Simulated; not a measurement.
# A breaking trace: 2-atom Au bridge, between Au (111) faces with pyramids, part 4 of 9

When does the contact break, and what does it conduct before?

The experiment to be reproduced. Chains of single gold atoms pulled in an STM with a force sensor at low temperature conduct close to 1 G0 and break at 1.5 ± 0.3 nN (Rubio-Bollinger et al., Phys. Rev. Lett. (2001), arXiv:cond-mat/0105277).

DFT PBE, plane waves, PAW; relaxation of a junction, electrodes held but for their tips (the session's first sound run).

So far, conductance of the junction (G₀): step 3 (transmission, displacement 0 Å) 0.921; step 5 (displacement 0.3 Å) 0.914.

**7. Transmission between the leads, displacement 0.6 Å**

This step: DFT PBE, plane waves, PAW; transmission of a junction between electrodes.

The transmission is computed for this geometry in the same way.

The input, input.yaml:

```yaml
crystal:
  lattice:
    - [8.8246926292, 0.0, 0.0]
    - [4.4123463146, 7.6424079975, 0.0]
    - [0.0, 0.0, 29.821968648]
  atoms:
    - { symbol: Au, position: [0.722222222, 0.722222222, -2.0e-10] }
    - { symbol: Au, position: [0.722222222, 0.055555556, -2.0e-10] }
    - { symbol: Au, position: [0.722222222, 0.388888889, -2.0e-10] }
    - { symbol: Au, position: [0.055555556, 0.722222222, -2.0e-10] }
    - { symbol: Au, position: [0.055555556, 0.055555556, -2.0e-10] }
    - { symbol: Au, position: [0.055555556, 0.388888889, -2.0e-10] }
    - { symbol: Au, position: [0.388888889, 0.722222222, -2.0e-10] }
    - { symbol: Au, position: [0.388888889, 0.055555556, -2.0e-10] }
    - { symbol: Au, position: [0.388888889, 0.388888889, -2.0e-10] }
    - { symbol: Au, position: [0.833333333, 0.833333333, 0.0805371753] }
    - { symbol: Au, position: [0.833333333, 0.166666667, 0.0805371753] }
    - { symbol: Au, position: [0.833333333, 0.5, 0.0805371753] }
    - { symbol: Au, position: [0.166666667, 0.833333333, 0.0805371753] }
    - { symbol: Au, position: [0.166666667, 0.166666667, 0.0805371753] }
    - { symbol: Au, position: [0.166666667, 0.5, 0.0805371753] }
    - { symbol: Au, position: [0.5, 0.833333333, 0.0805371753] }
    - { symbol: Au, position: [0.5, 0.166666667, 0.0805371753] }
    - { symbol: Au, position: [0.5, 0.5, 0.0805371753] }
    - { symbol: Au, position: [0.944444444, 0.944444444, 0.1610743508] }
    - { symbol: Au, position: [0.944444444, 0.277777778, 0.1610743508] }
    - { symbol: Au, position: [0.944444444, 0.611111111, 0.1610743508] }
    - { symbol: Au, position: [0.277777778, 0.944444444, 0.1610743508] }
    - { symbol: Au, position: [0.277777778, 0.277777778, 0.1610743508] }
    - { symbol: Au, position: [0.277777778, 0.611111111, 0.1610743508] }
    - { symbol: Au, position: [0.611111111, 0.944444444, 0.1610743508] }
    - { symbol: Au, position: [0.611111111, 0.277777778, 0.1610743508] }
    - { symbol: Au, position: [0.611111111, 0.611111111, 0.1610743508] }
    - { symbol: Au, position: [0.3916831366, 0.3917028749, 0.2377787762] }
    - { symbol: Au, position: [0.7165512251, 0.3917165337, 0.2377867014] }
    - { symbol: Au, position: [0.3916891098, 0.7165861644, 0.237782343] }
    - { symbol: Au, position: [0.5000114468, 0.5000000342, 0.3156548959] }
    - { symbol: Au, position: [0.5005757168, 0.4999528573, 0.4092962011] }
    - { symbol: Au, position: [0.4994242832, 0.5000471427, 0.5101666235] }
    - { symbol: Au, position: [0.4999885532, 0.4999999658, 0.6038079287] }
    - { symbol: Au, position: [0.6083168634, 0.6082971251, 0.6816840484] }
    - { symbol: Au, position: [0.2834487749, 0.6082834663, 0.6816761232] }
    - { symbol: Au, position: [0.6083108902, 0.2834138356, 0.6816804817] }
    - { symbol: Au, position: [0.388888889, 0.388888889, 0.7583884738] }
    - { symbol: Au, position: [0.388888889, 0.722222222, 0.7583884738] }
    - { symbol: Au, position: [0.388888889, 0.055555556, 0.7583884738] }
    - { symbol: Au, position: [0.722222222, 0.388888889, 0.7583884738] }
    - { symbol: Au, position: [0.722222222, 0.722222222, 0.7583884738] }
    - { symbol: Au, position: [0.722222222, 0.055555556, 0.7583884738] }
    - { symbol: Au, position: [0.055555556, 0.388888889, 0.7583884738] }
    - { symbol: Au, position: [0.055555556, 0.722222222, 0.7583884738] }
    - { symbol: Au, position: [0.055555556, 0.055555556, 0.7583884738] }
    - { symbol: Au, position: [0.5, 0.5, 0.8389256493] }
    - { symbol: Au, position: [0.5, 0.833333333, 0.8389256493] }
    - { symbol: Au, position: [0.5, 0.166666667, 0.8389256493] }
    - { symbol: Au, position: [0.833333333, 0.5, 0.8389256493] }
    - { symbol: Au, position: [0.833333333, 0.833333333, 0.8389256493] }
    - { symbol: Au, position: [0.833333333, 0.166666667, 0.8389256493] }
    - { symbol: Au, position: [0.166666667, 0.5, 0.8389256493] }
    - { symbol: Au, position: [0.166666667, 0.833333333, 0.8389256493] }
    - { symbol: Au, position: [0.166666667, 0.166666667, 0.8389256493] }
    - { symbol: Au, position: [0.611111111, 0.611111111, 0.9194628248] }
    - { symbol: Au, position: [0.611111111, 0.944444444, 0.9194628248] }
    - { symbol: Au, position: [0.611111111, 0.277777778, 0.9194628248] }
    - { symbol: Au, position: [0.944444444, 0.611111111, 0.9194628248] }
    - { symbol: Au, position: [0.944444444, 0.944444444, 0.9194628248] }
    - { symbol: Au, position: [0.944444444, 0.277777778, 0.9194628248] }
    - { symbol: Au, position: [0.277777778, 0.611111111, 0.9194628248] }
    - { symbol: Au, position: [0.277777778, 0.944444444, 0.9194628248] }
    - { symbol: Au, position: [0.277777778, 0.277777778, 0.9194628248] }
kpoints:
  mp_grid: { grid: [4, 4, 1] }
scf:
  occupations: { method: fermi_dirac, width: 0.1 }
hamiltonian:
  xc: pbe
output:
  transmission:
    leads: [[55, 0]]
    e_range: [-0.42, 0.42]
    de: 0.035
    kmesh: [4, 4]
  write_potential: true
  write_density: true
  volumetric_format: npy
```

Started as:

```console
$ dft run input.yaml --threads 16 --pin off --max-ram 61440MiB --backend cuda --events-out ev --progress --plain --runs-dir out --max-vram 78GiB
```

Numbers of over 12 decimals in the logs are rounded to 6 here.

What it wrote:

```text
[...]
Crystal: 64 atoms, lattice volume = 2011.250 Å³
Basis set: ecut = 420 eV, 39309 PW (Γ)
Bands: 730, of which v1, the nominal top of the filled ones, is band 608 counted from 1 (607 counted from 0)
Symmetry: 2 space group operations
[...]
k-points: 10 of 16
[...]
transmission: 460 of 460 steps passed
[...]
SCF converged after 9 iterations
[...]
--- Transmission ---
  basis      : 595 plane waves across, 46 finite elements along
  points     : 10, standing for a mesh of 4 x 4
  on the GPU : 10 of these points
[...]
filled         : 7.6 meV over the level at which it is neutral
    channels       : 7.562500e0 a spin
[...]
junction   : crystal 0 to crystal 0, -0.50 to 26.92 Å
    transmission   : 8.853010e-1 a spin
[...]
resistance     : 8.7458e-3 Ω µm² beyond half of each lead's own
```

Elapsed: 2.3 min, on 1 × NVIDIA GB200 with 16 threads of Arm Neoverse V2, shared host; peak memory 9.8 GiB.

Transmission, one spin against energy, zero at the Fermi level:

```
energy (eV)  transmission, one spin
     -0.420                   0.904
     -0.350                   0.941
     -0.280                   0.984
     -0.210                   0.947
     -0.175                   0.931
     -0.105                   0.907
     -0.035                   0.886
      0.000                   0.885
      0.035                   0.874
      0.105                   0.871
      0.175                   0.874
      0.210                   0.831
      0.280                   0.668
      0.350                   0.688
      0.420                   0.744
```

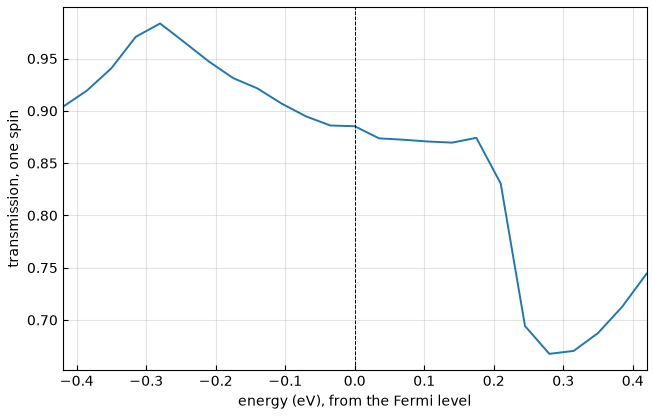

Transmission, one spin against energy.

The conductance is 0.881 G₀. The conductance is 0.96 times that of the last run that gave one. The lead's Hamiltonian steps by 39.5 meV, which the program calls too much for a lead. The largest term of the program's error estimate is 26 %, from the k-mesh.

**8. Relaxing the junction, displacement 0.9 Å**

This step: DFT PBE, plane waves, PAW; relaxation of a junction, electrodes held but for their tips.

The electrodes are moved to a displacement of 0.9 Å, starting from the last relaxed geometry, with the added length put in thirds behind each tip atom and into one gap between the tips; the free atoms then relax.

The cell differs from the one that the last finished run ended in (c 29.822 → 30.122 Å).

The input, input.yaml:

```yaml
crystal:
  lattice:
    - [8.8246926292, 0.0, 0.0]
    - [4.4123463146, 7.6424079975, 0.0]
    - [0.0, 0.0, 30.121968648]
  atoms:
    - { symbol: Au, position: [0.722222222, 0.722222222, 0.0] }
    - { symbol: Au, position: [0.722222222, 0.055555556, 0.0] }
    - { symbol: Au, position: [0.722222222, 0.388888889, 0.0] }
    - { symbol: Au, position: [0.055555556, 0.722222222, 0.0] }
    - { symbol: Au, position: [0.055555556, 0.055555556, 0.0] }
    - { symbol: Au, position: [0.055555556, 0.388888889, 0.0] }
    - { symbol: Au, position: [0.388888889, 0.722222222, 0.0] }
    - { symbol: Au, position: [0.388888889, 0.055555556, 0.0] }
    - { symbol: Au, position: [0.388888889, 0.388888889, 0.0] }
    - { symbol: Au, position: [0.833333333, 0.833333333, 0.079735065] }
    - { symbol: Au, position: [0.833333333, 0.166666667, 0.079735065] }
    - { symbol: Au, position: [0.833333333, 0.5, 0.079735065] }
    - { symbol: Au, position: [0.166666667, 0.833333333, 0.079735065] }
    - { symbol: Au, position: [0.166666667, 0.166666667, 0.079735065] }
    - { symbol: Au, position: [0.166666667, 0.5, 0.079735065] }
    - { symbol: Au, position: [0.5, 0.833333333, 0.079735065] }
    - { symbol: Au, position: [0.5, 0.166666667, 0.079735065] }
    - { symbol: Au, position: [0.5, 0.5, 0.079735065] }
    - { symbol: Au, position: [0.944444444, 0.944444444, 0.159470129] }
    - { symbol: Au, position: [0.944444444, 0.277777778, 0.159470129] }
    - { symbol: Au, position: [0.944444444, 0.611111111, 0.159470129] }
    - { symbol: Au, position: [0.277777778, 0.944444444, 0.159470129] }
    - { symbol: Au, position: [0.277777778, 0.277777778, 0.159470129] }
    - { symbol: Au, position: [0.277777778, 0.611111111, 0.159470129] }
    - { symbol: Au, position: [0.611111111, 0.944444444, 0.159470129] }
    - { symbol: Au, position: [0.611111111, 0.277777778, 0.159470129] }
    - { symbol: Au, position: [0.611111111, 0.611111111, 0.159470129] }
    - { symbol: Au, position: [0.391683137, 0.391702875, 0.235410617] }
    - { symbol: Au, position: [0.716551225, 0.391716534, 0.235418463] }
    - { symbol: Au, position: [0.39168911, 0.716586164, 0.235414148] }
    - { symbol: Au, position: [0.500011447, 0.500000034, 0.315830964] }
    - { symbol: Au, position: [0.500575717, 0.499952857, 0.408539648] }
    - { symbol: Au, position: [0.499424283, 0.500047143, 0.511725287] }
    - { symbol: Au, position: [0.499988553, 0.499999966, 0.604433971] }
    - { symbol: Au, position: [0.608316863, 0.608297125, 0.684854319] }
    - { symbol: Au, position: [0.283448775, 0.608283466, 0.684846473] }
    - { symbol: Au, position: [0.60831089, 0.283413836, 0.684850788] }
    - { symbol: Au, position: [0.388888889, 0.388888889, 0.760794806] }
    - { symbol: Au, position: [0.388888889, 0.722222222, 0.760794806] }
    - { symbol: Au, position: [0.388888889, 0.055555556, 0.760794806] }
    - { symbol: Au, position: [0.722222222, 0.388888889, 0.760794806] }
    - { symbol: Au, position: [0.722222222, 0.722222222, 0.760794806] }
    - { symbol: Au, position: [0.722222222, 0.055555556, 0.760794806] }
    - { symbol: Au, position: [0.055555556, 0.388888889, 0.760794806] }
    - { symbol: Au, position: [0.055555556, 0.722222222, 0.760794806] }
    - { symbol: Au, position: [0.055555556, 0.055555556, 0.760794806] }
    - { symbol: Au, position: [0.5, 0.5, 0.840529871] }
    - { symbol: Au, position: [0.5, 0.833333333, 0.840529871] }
    - { symbol: Au, position: [0.5, 0.166666667, 0.840529871] }
    - { symbol: Au, position: [0.833333333, 0.5, 0.840529871] }
    - { symbol: Au, position: [0.833333333, 0.833333333, 0.840529871] }
    - { symbol: Au, position: [0.833333333, 0.166666667, 0.840529871] }
    - { symbol: Au, position: [0.166666667, 0.5, 0.840529871] }
    - { symbol: Au, position: [0.166666667, 0.833333333, 0.840529871] }
    - { symbol: Au, position: [0.166666667, 0.166666667, 0.840529871] }
    - { symbol: Au, position: [0.611111111, 0.611111111, 0.920264936] }
    - { symbol: Au, position: [0.611111111, 0.944444444, 0.920264936] }
    - { symbol: Au, position: [0.611111111, 0.277777778, 0.920264936] }
    - { symbol: Au, position: [0.944444444, 0.611111111, 0.920264936] }
    - { symbol: Au, position: [0.944444444, 0.944444444, 0.920264936] }
    - { symbol: Au, position: [0.944444444, 0.277777778, 0.920264936] }
    - { symbol: Au, position: [0.277777778, 0.611111111, 0.920264936] }
    - { symbol: Au, position: [0.277777778, 0.944444444, 0.920264936] }
    - { symbol: Au, position: [0.277777778, 0.277777778, 0.920264936] }
kpoints:
  mp_grid: { grid: [2, 2, 1] }
scf:
  occupations: { method: fermi_dirac, width: 0.1 }
hamiltonian:
  xc: pbe
relax:
  constraints:
    - { sites: [0, 1, 2, 3, 4, 5, 6, 7, 8, 9, 10, 11, 12, 13, 14, 15, 16, 17, 18, 19, 20, 21, 22, 23, 24, 25, 26, 37, 38, 39, 40, 41, 42, 43, 44, 45, 46, 47, 48, 49, 50, 51, 52, 53, 54, 55, 56, 57, 58, 59, 60, 61, 62, 63] }
  f_tol: 0.05
  max_steps: 45
```

What it wrote:

```text
[...]
Crystal: 64 atoms, lattice volume = 2031.483 Å³
Basis set: ecut = 420 eV, 39707 PW (Γ), exchange–correlation on 120×120×432 points (8 copies of the dense FFT grid, shifted against one another)
Bands: 730, of which v1, the nominal top of the filled ones, is band 608 counted from 1 (607 counted from 0)
Symmetry: 2 space group operations
[...]
k-points: 4
[...]
- { symbol: Au, position: [0.388889, 0.722222, -1.7187501291995868e-10] }
    - { symbol: Au, position: [0.388889, 0.055555556, -1.7187501291995868e-10] }
    - { symbol: Au, position: [0.388888889, 0.388889, -1.7187501291995868e-10] }
    - { symbol: Au, position: [0.833333, 0.833333, 0.079735] }
    - { symbol: Au, position: [0.833333333, 0.166667, 0.079735] }
    - { symbol: Au, position: [0.833333, 0.5, 0.079735] }
[...]
- { symbol: Au, position: [0.944444, 0.277778, 0.920265] }
    - { symbol: Au, position: [0.277777778, 0.611111, 0.920265] }
    - { symbol: Au, position: [0.277778, 0.944444, 0.920265] }
    - { symbol: Au, position: [0.277778, 0.277778, 0.920265] }
```

Wall time 13 s (1 × NVIDIA GB200 with 16 threads); peak memory 1.6 GiB; 38 s of CPU time.

The steps of the relaxation:

```
step  energy less that of the first step (eV)  largest force component (eV/Å)
   1                                   0.0000                          0.3127
   2                                  -0.0372                          0.2131
   3                                  -0.0681                          0.3869
   4                                  -0.1571                          0.9007
   5                                  -0.3173                          0.8552
   6                                  -0.3962                          0.1135
   7                                  -0.3982                          0.0154
   8                                  -0.3577                          0.5261
   9                                  -0.3982                          0.0010
```

Relaxation step 8 was tried and not accepted.

The run keeps the 2 symmetry operations that it works with, so distortions that break them were not tested.

The atoms that moved most (Å):

```
atom      dx      dy      dz  length
Au33   0.013  -0.001   0.602   0.602
Au32  -0.013   0.001  -0.602   0.602
Au34   0.001   0.000   0.361   0.361
Au31  -0.001   0.000  -0.361   0.361
Au29   0.042  -0.024  -0.071   0.086
Au36  -0.042   0.024   0.071   0.086
Au30   0.000   0.048  -0.071   0.086
Au37   0.000  -0.048   0.071   0.086
```

The largest force component on a free atom ends at 0.001 eV/Å, under the limit of 0.05. The apex atoms end 9.42 Å apart, and their nearest bridge atoms lie at 2.55 Å (Au–Au) and 2.55 Å (Au–Au).

(Continued in part 5 of 9.)

[Logs are printed without paths, hosts, clocks, repeated set-up lines and the standing remarks that a program may print on its own settings, such as how far it seeks lower states.]

[Hosts, paths, dates, database ids (printed as entryN), source tags and the programs' standing remarks are cut or masked in the printed files.]
